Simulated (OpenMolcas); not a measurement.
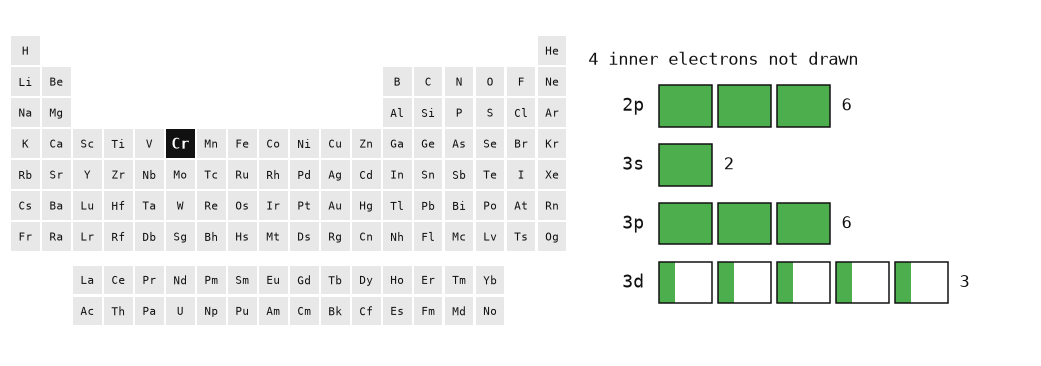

Figure 1. Left, the place of chromium in the periodic table; right, the outer shells of the leading configuration of the lowest level: a box for each of the 2l + 1 orbitals, shaded by the share of the shell that is filled, with the electron count at the right.

Run report: Cr³⁺, multiconfigurational calculation

Cr³⁺, among 4 point charges of −2 e at 2.05 Å, tetrahedron (Td), whose field is part of the energies. Computed at this level: state-averaged CASSCF, active space 3 electrons in the shell 3d, basis ANO-RCC-VDZP, DKH2 scalar Hamiltonian, spin-orbit coupling by RASSI with atomic mean-field integrals (OpenMolcas).

## Input
```
&GATEWAY
Coord
1

Cr 0.0 0.0 0.0
Basis=ANO-RCC-VDZP
Group=NoSym
NoMove
AngMom=0.0 0.0 0.0
AMFI
XField
4 Angstrom 0
1.183568 1.183568 1.183568 -2.000000
1.183568 -1.183568 -1.183568 -2.000000
-1.183568 1.183568 -1.183568 -2.000000
-1.183568 -1.183568 1.183568 -2.000000
&SEWARD
&RASSCF
FileOrb=start.orb
Symmetry=1
Spin=4
nActEl=3 0 0
Inactive=9
Ras2=5
CIRoot=10 10 1
SDav=10
CIMx=300
Iter=120 100
PrWF=0.3
OrbListing=Nothing
MaxOrb=0
>>> COPY $Project.JobIph JOB001
&RASSCF
FileOrb=start.orb
Symmetry=1
Spin=2
nActEl=3 0 0
Inactive=9
Ras2=5
CIRoot=40 40 1
SDav=40
CIMx=300
Iter=120 100
PrWF=0.3
OrbListing=Nothing
MaxOrb=0
>>> COPY $Project.JobIph JOB002
&RASSI
NrOfJobIphs=2 10 40
1 2 3 4 5 6 7 8 9 10
1 2 3 4 5 6 7 8 9 10 11 12 13 14 15 16 17 18 19 20 21 22 23 24 25 26 27
28 29 30 31 32 33 34 35 36 37 38 39 40
IphNames
JOB001
JOB002
EJob
SpinOrbit
DIPRint=1.0
SOCoupling=1000.0
Subsets=2
Property=9
'ANGMOM' 1 'ANGMOM' 2 'ANGMOM' 3 'MLTPL  1' 1 'MLTPL  1' 2 'MLTPL  1' 3
'AMFI' 1 'AMFI' 2 'AMFI' 3
SOProperty=3
'ANGMOM' 1 'ANGMOM' 2 'ANGMOM' 3
```

The file start.orb holds starting orbitals from an earlier step. A driver script formed the levels outside the program, from RASSI's spin-orbit matrix and the active-space energies, averaged over the components of each term or state.

Hardware: 1 CPU thread, shared host.

## Output (extracts)
```
--- SEWARD ---
Basis set label: CR.ANO-RCC...5S4P2D1F.

      Electronic valence basis set:
      ------------------
      Associated Effective Charge  24.000000 au
      Associated Actual Charge     24.000000 au
      Nuclear Model: Point charge

      Shell  nPrim  nBasis  Cartesian Spherical Contaminant
         s      21       5        X
         p      15       4        X
         d      10       2                 X
         f       6       1                 X
                  Relativistic Douglas-Kroll-Hess integrals:
                    - DKH order of Hamiltonian: 2
                    - DKH order of Properties : 0
                  Atomic mean-field integrals
--- RASSCF ---
Wave function specifications:
      -----------------------------

      Number of closed shell electrons          18
      Number of electrons in active shells       3
      Max number of holes in RAS1 space          0
      Max nr of electrons in RAS3 space          0
      Number of inactive orbitals                9
      Number of active orbitals                  5
      Number of secondary orbitals              20
      Spin quantum number                      1.5
      State symmetry                             1
Orbital specifications:
      -----------------------

      Symmetry species                           1
                                                 a
      Frozen orbitals                            0
      Inactive orbitals                          9
      Active orbitals                            5
      RAS1 orbitals                              0
      RAS2 orbitals                              5
      RAS3 orbitals                              0
      Secondary orbitals                        20
      Deleted orbitals                           0
      Number of basis functions                 34
      Number of CSFs                            10
      Number of root(s) required                10
      Iter CI   SX   CI       RASSCF       Energy    max ROT     max BLB   max BLB  Level Ln srch  Step   QN
          iter iter root      energy       change     param      element    value   shift minimum  type update
 Nr of preliminary CI iterations:   1
      Total energies have been shifted. Add                -1000.00 au
        1   1    7    0   -53.68614263    0.00E+00  -2.19E-01*   8  21 1 -3.80E-01*  0.04   0.00    SX    NO
        2   1    8    0   -53.91193695   -2.26E-01* -5.19E-02    9  22 1  2.16E-01*  0.34   0.00    SX    NO
        3   1    7    0   -53.93342577   -2.15E-02*  2.54E-02    7  20 1 -4.87E-02*  0.22   0.00    SX    NO
        4   1    7    0   -53.93568771   -2.26E-03* -9.00E-03    9  22 1  2.53E-02*  0.27   0.00    SX    NO
        5   1    6    0   -53.93607532   -3.88E-04*  2.75E-03    7  20 1 -9.16E-03*  0.25   0.72    QN   YES
        6   1    5    0   -53.93614764   -7.23E-05* -7.22E-05    9  10 1  1.54E-04*  0.25   1.01    QN   YES
        7   1    5    0   -53.93614770   -5.79E-08*  2.19E-05    9  10 1  5.64E-05   0.25   1.32    QN   YES
        8   1    4    0   -53.93614771   -5.22E-09  -2.27E-06    9  10 1  6.36E-06   0.25   1.05    QN   YES
      Convergence after  8 iterations
        9   1    4    0   -53.93614771   -8.16E-11  -2.27E-06    6  16 1 -1.34E-06   0.25   1.05    QN   YES
      Natural orbitals and occupation numbers for root  1
      sym 1:   0.168791   0.168791   0.831209   0.831209   1.000000
      Natural orbitals and occupation numbers for root  2
      sym 1:   0.100186   0.899814   0.899814   0.100186   1.000000
      Natural orbitals and occupation numbers for root  3
      sym 1:   0.900167   0.099833   0.099833   1.000000   0.900167
::    RASSCF root number  1 Total energy:  -1053.96449614
::    RASSCF root number  2 Total energy:  -1053.96449614
::    RASSCF root number  3 Total energy:  -1053.96449614
::    RASSCF root number  4 Total energy:  -1053.95831985
::    RASSCF root number  5 Total energy:  -1053.95831985
::    RASSCF root number  6 Total energy:  -1053.95831985
::    RASSCF root number  7 Total energy:  -1053.95069836
::    RASSCF root number  8 Total energy:  -1053.88077691
::    RASSCF root number  9 Total energy:  -1053.88077691
::    RASSCF root number 10 Total energy:  -1053.88077691
--- RASSCF ---
Wave function specifications:
      -----------------------------

      Number of closed shell electrons          18
      Number of electrons in active shells       3
      Max number of holes in RAS1 space          0
      Max nr of electrons in RAS3 space          0
      Number of inactive orbitals                9
      Number of active orbitals                  5
      Number of secondary orbitals              20
      Spin quantum number                      0.5
      State symmetry                             1
Orbital specifications:
      -----------------------

      Symmetry species                           1
                                                 a
      Frozen orbitals                            0
      Inactive orbitals                          9
      Active orbitals                            5
      RAS1 orbitals                              0
      RAS2 orbitals                              5
      RAS3 orbitals                              0
      Secondary orbitals                        20
      Deleted orbitals                           0
      Number of basis functions                 34
      Number of CSFs                            40
      Number of root(s) required                40
      Iter CI   SX   CI       RASSCF       Energy    max ROT     max BLB   max BLB  Level Ln srch  Step   QN
          iter iter root      energy       change     param      element    value   shift minimum  type update
 Nr of preliminary CI iterations:   1
      Total energies have been shifted. Add                -1000.00 au
        1   1    6    0   -53.82114880    0.00E+00  -1.69E-02   11  24 1 -1.36E-02*  0.25   0.00    SX    NO
        2   1    6    0   -53.82220239   -1.05E-03*  2.53E-03    7  20 1 -1.50E-02*  0.23   0.00    SX    NO
        3   1    6    0   -53.82230047   -9.81E-05* -1.99E-03    7  20 1  3.24E-03*  0.24   0.00    SX    NO
        4   1    6    0   -53.82231410   -1.36E-05* -6.30E-04    7  20 1 -1.98E-03*  0.23   0.00    SX    NO
        5   1    6    0   -53.82231629   -2.19E-06*  2.16E-04    7  20 1  6.96E-04*  0.24   0.71    QN   YES
        6   1    4    0   -53.82231674   -4.54E-07*  8.02E-06    6  16 1 -1.99E-05   0.24   1.01    QN   YES
        7   1    3    0   -53.82231674   -7.34E-10   1.77E-06    6  16 1 -5.17E-06   0.24   1.28    QN   YES
      Convergence after  7 iterations
        8   1    3    0   -53.82231674   -3.80E-11   1.77E-06    7  11 1 -3.23E-07   0.24   1.28    QN   YES
      Natural orbitals and occupation numbers for root  1
      sym 1:   0.235939   0.330373   0.294446   0.793024   1.346218
      Natural orbitals and occupation numbers for root  2
      sym 1:   0.337899   0.243466   0.279393   1.346218   0.793024
      Natural orbitals and occupation numbers for root  3
      sym 1:   0.482242   0.462736   0.799133   0.509469   0.746420
::    RASSCF root number  1 Total energy:  -1053.88343613
::    RASSCF root number  2 Total energy:  -1053.88343613
::    RASSCF root number  3 Total energy:  -1053.88192128
::    RASSCF root number  4 Total energy:  -1053.88192128
::    RASSCF root number  5 Total energy:  -1053.88192128
::    RASSCF root number  6 Total energy:  -1053.88033647
::    RASSCF root number  7 Total energy:  -1053.88033647
::    RASSCF root number  8 Total energy:  -1053.88033647
::    RASSCF root number  9 Total energy:  -1053.87809738
::    RASSCF root number 10 Total energy:  -1053.85733557
::    RASSCF root number 11 Total energy:  -1053.85733557
::    RASSCF root number 12 Total energy:  -1053.85733557
::    RASSCF root number 13 Total energy:  -1053.85492854
::    RASSCF root number 14 Total energy:  -1053.85492854
::    RASSCF root number 15 Total energy:  -1053.85492854
::    RASSCF root number 16 Total energy:  -1053.85435444
::    RASSCF root number 17 Total energy:  -1053.85435444
::    RASSCF root number 18 Total energy:  -1053.85435444
::    RASSCF root number 19 Total energy:  -1053.85319721
::    RASSCF root number 20 Total energy:  -1053.85319721
::    RASSCF root number 21 Total energy:  -1053.84828877
::    RASSCF root number 22 Total energy:  -1053.84828877
::    RASSCF root number 23 Total energy:  -1053.84828877
::    RASSCF root number 24 Total energy:  -1053.84383886
::    RASSCF root number 25 Total energy:  -1053.84383886
::    RASSCF root number 26 Total energy:  -1053.84229165
::    RASSCF root number 27 Total energy:  -1053.84229165
::    RASSCF root number 28 Total energy:  -1053.84229165
::    RASSCF root number 29 Total energy:  -1053.77698763
::    RASSCF root number 30 Total energy:  -1053.77698763
--- RASSI ---
SPIN-FREE ENERGIES:
  (Shifted by EMIN (a.u.) =      -1053.9644961369)

 SF State       Relative EMIN(au)   Rel lowest level(eV)    D:o, cm**(-1)      L_eff

     1             0.0000000000        0.0000000000              0.0000         3.0
     2             0.0000000000        0.0000000000              0.0000         3.0
     3             0.0000000000        0.0000000000              0.0000         3.0
     4             0.0061762861        0.1680653068           1355.5381         3.0
     5             0.0061762861        0.1680653068           1355.5381         3.0
     6             0.0061762861        0.1680653068           1355.5381         3.0
     7             0.0137977750        0.3754565859           3028.2616         3.0
    11             0.0810600069        2.2057551576          17790.6151         4.0
    12             0.0810600069        2.2057551576          17790.6151         4.0
    13             0.0825748537        2.2469762391          18123.0856         4.0
    14             0.0825748537        2.2469762391          18123.0856         4.0
    15             0.0825748537        2.2469762391          18123.0856         4.0
    10             0.0837192221        2.2781160891          18374.2454         1.0
     8             0.0837192221        2.2781160891          18374.2454         1.0
     9             0.0837192221        2.2781160891          18374.2454         1.0
    16             0.0841596679        2.2901012293          18470.9121         4.0
    17             0.0841596679        2.2901012293          18470.9121         4.0
    18             0.0841596679        2.2901012293          18470.9121         4.0
    19             0.0863987578        2.3510299695          18962.3355         4.0
    20             0.1071605657        2.9159875423          23519.0256         3.0
    21             0.1071605657        2.9159875423          23519.0256         3.0
    22             0.1071605657        2.9159875423          23519.0256         3.0
    23             0.1095675978        2.9814862236          24047.3081         5.0
    24             0.1095675978        2.9814862236          24047.3081         5.0
    25             0.1095675978        2.9814862236          24047.3081         5.0
    26             0.1101416952        2.9971082090          24173.3079         4.7
    27             0.1101416952        2.9971082090          24173.3079         4.7
    28             0.1101416952        2.9971082090          24173.3079         4.7
    29             0.1112989224        3.0285979664          24427.2900         4.9
    30             0.1112989224        3.0285979664          24427.2900         4.9
    31             0.1162073634        3.1621634494          25504.5682         4.0
    32             0.1162073634        3.1621634494          25504.5682         4.0
    33             0.1162073634        3.1621634494          25504.5682         4.0
    34             0.1206572816        3.2832518938          26481.2124         2.2
    35             0.1206572816        3.2832518938          26481.2124         2.2
    36             0.1222044906        3.3253535954          26820.7855         2.5
    37             0.1222044906        3.3253535954          26820.7855         2.5
    38             0.1222044906        3.3253535954          26820.7855         2.5
    39             0.1875085048        5.1023663482          41153.3600         3.0
    40             0.1875085048        5.1023663482          41153.3600         3.0
Eigenvalues of complex Hamiltonian:
   -----------------------------------
  (Shifted by EMIN (a.u.) =      -1053.9644961369)

 SO State       Relative EMIN(au)   Rel lowest level(eV)    D:o, cm**(-1)     J-value

     1            -0.0015201932        0.0000000000              0.0000         2.0
     2            -0.0015201932        0.0000000000              0.0000         1.7
     3            -0.0015201932        0.0000000000              0.0000         1.8
     4            -0.0015201932        0.0000000000              0.0000         1.8
     5            -0.0011306711        0.0105994372             85.4902         2.2
     6            -0.0011306711        0.0105994372             85.4902         2.2
     7             0.0003469034        0.0508062866            409.7803         3.0
     8             0.0003469034        0.0508062866            409.7803         3.0
     9             0.0003469034        0.0508062866            409.7803         2.6
    10             0.0003469034        0.0508062866            409.7803         2.6
    11             0.0015375138        0.0832044470            671.0891         3.4
    12             0.0015375138        0.0832044470            671.0891         3.4
    13             0.0056721609        0.1957139263           1578.5393         2.6
    14             0.0056721609        0.1957139263           1578.5393         2.6
    15             0.0057878252        0.1988613118           1603.9246         2.6
    16             0.0057878252        0.1988613118           1603.9246         2.6
    17             0.0057878252        0.1988613118           1603.9246         2.6
    18             0.0057878252        0.1988613118           1603.9246         2.6
    19             0.0066039503        0.2210692081           1783.0434         3.0
    20             0.0066039503        0.2210692081           1783.0434         3.0
    21             0.0069417620        0.2302615319           1857.1845         2.9
    22             0.0069417620        0.2302615319           1857.1845         3.6
    23             0.0069417620        0.2302615319           1857.1845         3.6
    24             0.0069417620        0.2302615319           1857.1845         2.9
    25             0.0141301720        0.4258681346           3434.8582         2.8
    26             0.0141301720        0.4258681346           3434.8582         3.3
    27             0.0141301720        0.4258681346           3434.8582         3.3
    28             0.0141301720        0.4258681346           3434.8582         2.8
    29             0.0805980832        2.2345521368          18022.8784         3.4
    30             0.0805980832        2.2345521368          18022.8784         3.4
    31             0.0805980832        2.2345521368          18022.8784         2.6
    32             0.0805980832        2.2345521368          18022.8784         2.6
    33             0.0815698807        2.2609960960          18236.1634         2.8
    34             0.0815698807        2.2609960960          18236.1634         2.8
    35             0.0824793003        2.2857426642          18435.7579         0.4
    36             0.0824793003        2.2857426642          18435.7579         0.4
    37             0.0829915686        2.2996821926          18548.1878         1.4
    38             0.0829915686        2.2996821926          18548.1878         1.2
    39             0.0829915686        2.2996821926          18548.1878         1.2
    40             0.0829915686        2.2996821926          18548.1878         1.0
    41             0.0831445848        2.3038459775          18581.7710         3.4
Weights of the five most important spin-orbit-free states for each spin-orbit state.

 SO State  Total energy (au)           Spin-free states, spin, and weights
 -------------------------------------------------------------------------------------------------------
    1        -0.001520       3 1.5  0.5239    2 1.5  0.3182    1 1.5  0.1008    4 1.5  0.0280    6 1.5  0.0205
    2        -0.001520       1 1.5  0.5201    2 1.5  0.3084    3 1.5  0.1143    5 1.5  0.0293    6 1.5  0.0175
    3        -0.001520       2 1.5  0.5087    3 1.5  0.3457    1 1.5  0.0885    4 1.5  0.0287    5 1.5  0.0194
    4        -0.001520       1 1.5  0.5478    3 1.5  0.2732    2 1.5  0.1218    6 1.5  0.0289    5 1.5  0.0185
    5        -0.001131       1 1.5  0.3290    2 1.5  0.3290    3 1.5  0.3290    4 1.5  0.0043    6 1.5  0.0043
    6        -0.001131       2 1.5  0.3290    1 1.5  0.3290    3 1.5  0.3290    6 1.5  0.0043    4 1.5  0.0043
    7         0.000347       3 1.5  0.5516    1 1.5  0.2419    2 1.5  0.1590    6 1.5  0.0188    4 1.5  0.0168
    8         0.000347       3 1.5  0.4895    1 1.5  0.3495    2 1.5  0.1135    6 1.5  0.0200    4 1.5  0.0150
    9         0.000347       2 1.5  0.4601    1 1.5  0.3874    3 1.5  0.1049    5 1.5  0.0201    4 1.5  0.0146
   10         0.000347       2 1.5  0.5373    1 1.5  0.2912    3 1.5  0.1240    5 1.5  0.0192    4 1.5  0.0162
   11         0.001538       1 1.5  0.3258    3 1.5  0.3258    2 1.5  0.3258    6 1.5  0.0074    4 1.5  0.0074
   12         0.001538       1 1.5  0.3258    3 1.5  0.3258    2 1.5  0.3258    5 1.5  0.0074    4 1.5  0.0074
```

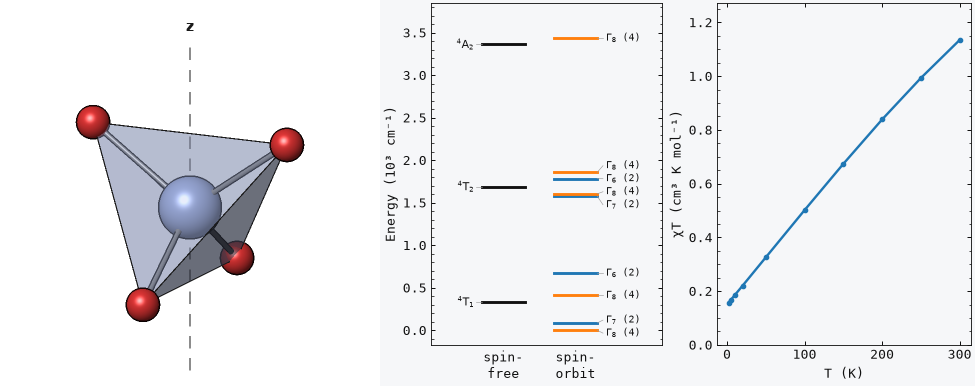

Figure 2. Cr³⁺ (3d³) among 4 point charges of −2 e at 2.05 Å, arranged as: tetrahedron (Td), with its levels and susceptibility. Labels give the representation in O, Td, D4 or D3 as the site allows (double group for half-integer spin) where it could be assigned and, in brackets, the degeneracy; spin-free states, where drawn, share the zero of the spin-orbit levels. Powder susceptibility by Van Vleck's formula. The ground level is Γ₈, 4-fold degenerate, 100 % from states of spin multiplicity 4. The next level lies at 85 cm⁻¹ (Γ₇). The lowest spin-free state is ⁴T₁, from the free-ion F term; of the same spin there follow at 1,360 cm⁻¹ (⁴T₂) and 3,030 cm⁻¹ (⁴A₂) above it. A ligand-field fit to the spin-free states gives |10Dq| = 1,710 cm⁻¹, B = 1,140 and C = 4,300 cm⁻¹ (rms misfit 70 cm⁻¹). χT is 0.158 cm³ K mol⁻¹ at 2 K and 1.13 at 300 K, an effective moment of 3.01 μB.

## Key numbers

- outcome: converged
- energy of the lowest spin-free term: −1053.96450 hartree
- energy of the lowest spin-orbit level: −1053.96602 hartree
- largest spread among components of a term: 0.0 cm⁻¹
- wall time: 10 s

## Notes

Without dynamic correlation the splittings between terms come out too large, often by 20 to 50 %. To bear in mind: point charges lack covalency, field too small at true ligand charges.
